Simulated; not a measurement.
# Heat capacity of YRh₃B from its phonons

YRh₃B, cubic, space group Pm3̄m (No. 221); a = 4.149 Å. The phonons behind the curve were computed with PBEsol from force constants that density-functional perturbation theory gave on 4 × 4 × 4 wavevectors (a plane-wave cutoff of 420 eV and 8 × 8 × 8 k-points), at the computed lattice constants.

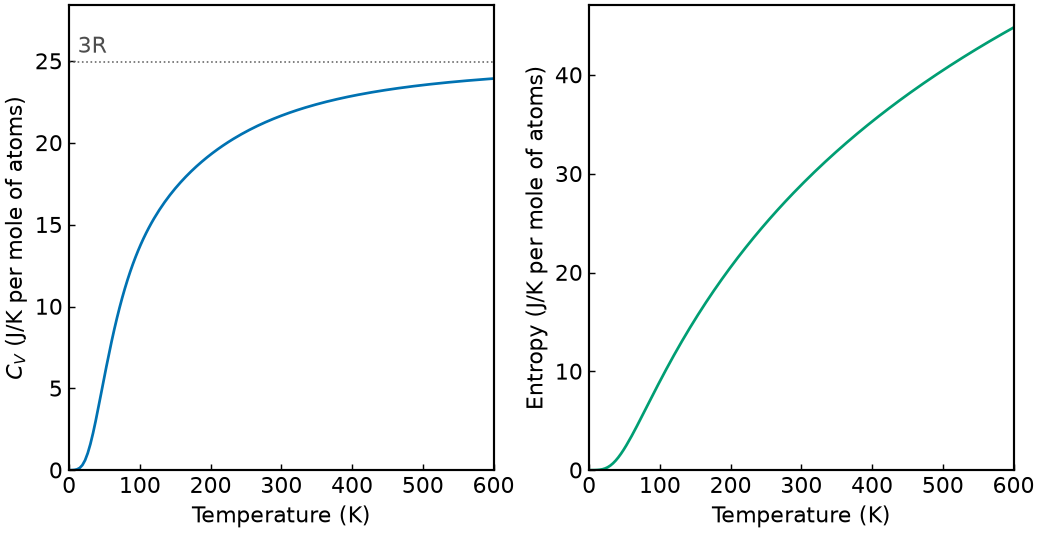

At 300 K the heat capacity is 21.7 J/K per mole of atoms, 87 % of the classical 3R = 24.9. It passes half of the classical value at 89 K. The highest phonon frequency is 658 cm⁻¹, which corresponds to 947 K: far below that temperature the stiffest modes are hardly excited. The vibrational entropy at 300 K is 28.8 J/K per mole of atoms. The calculation is harmonic and at constant volume, so a measured heat capacity at constant pressure lies somewhat higher at high temperature.

Cost of the run (DFPT phonons, PBEsol, YBRh3, 5 atoms, k-mesh 8×8×8, cutoff 420 eV, q-mesh 4×4×4): 24 min of wall time on 4 threads of Arm Neoverse V1, shared host.
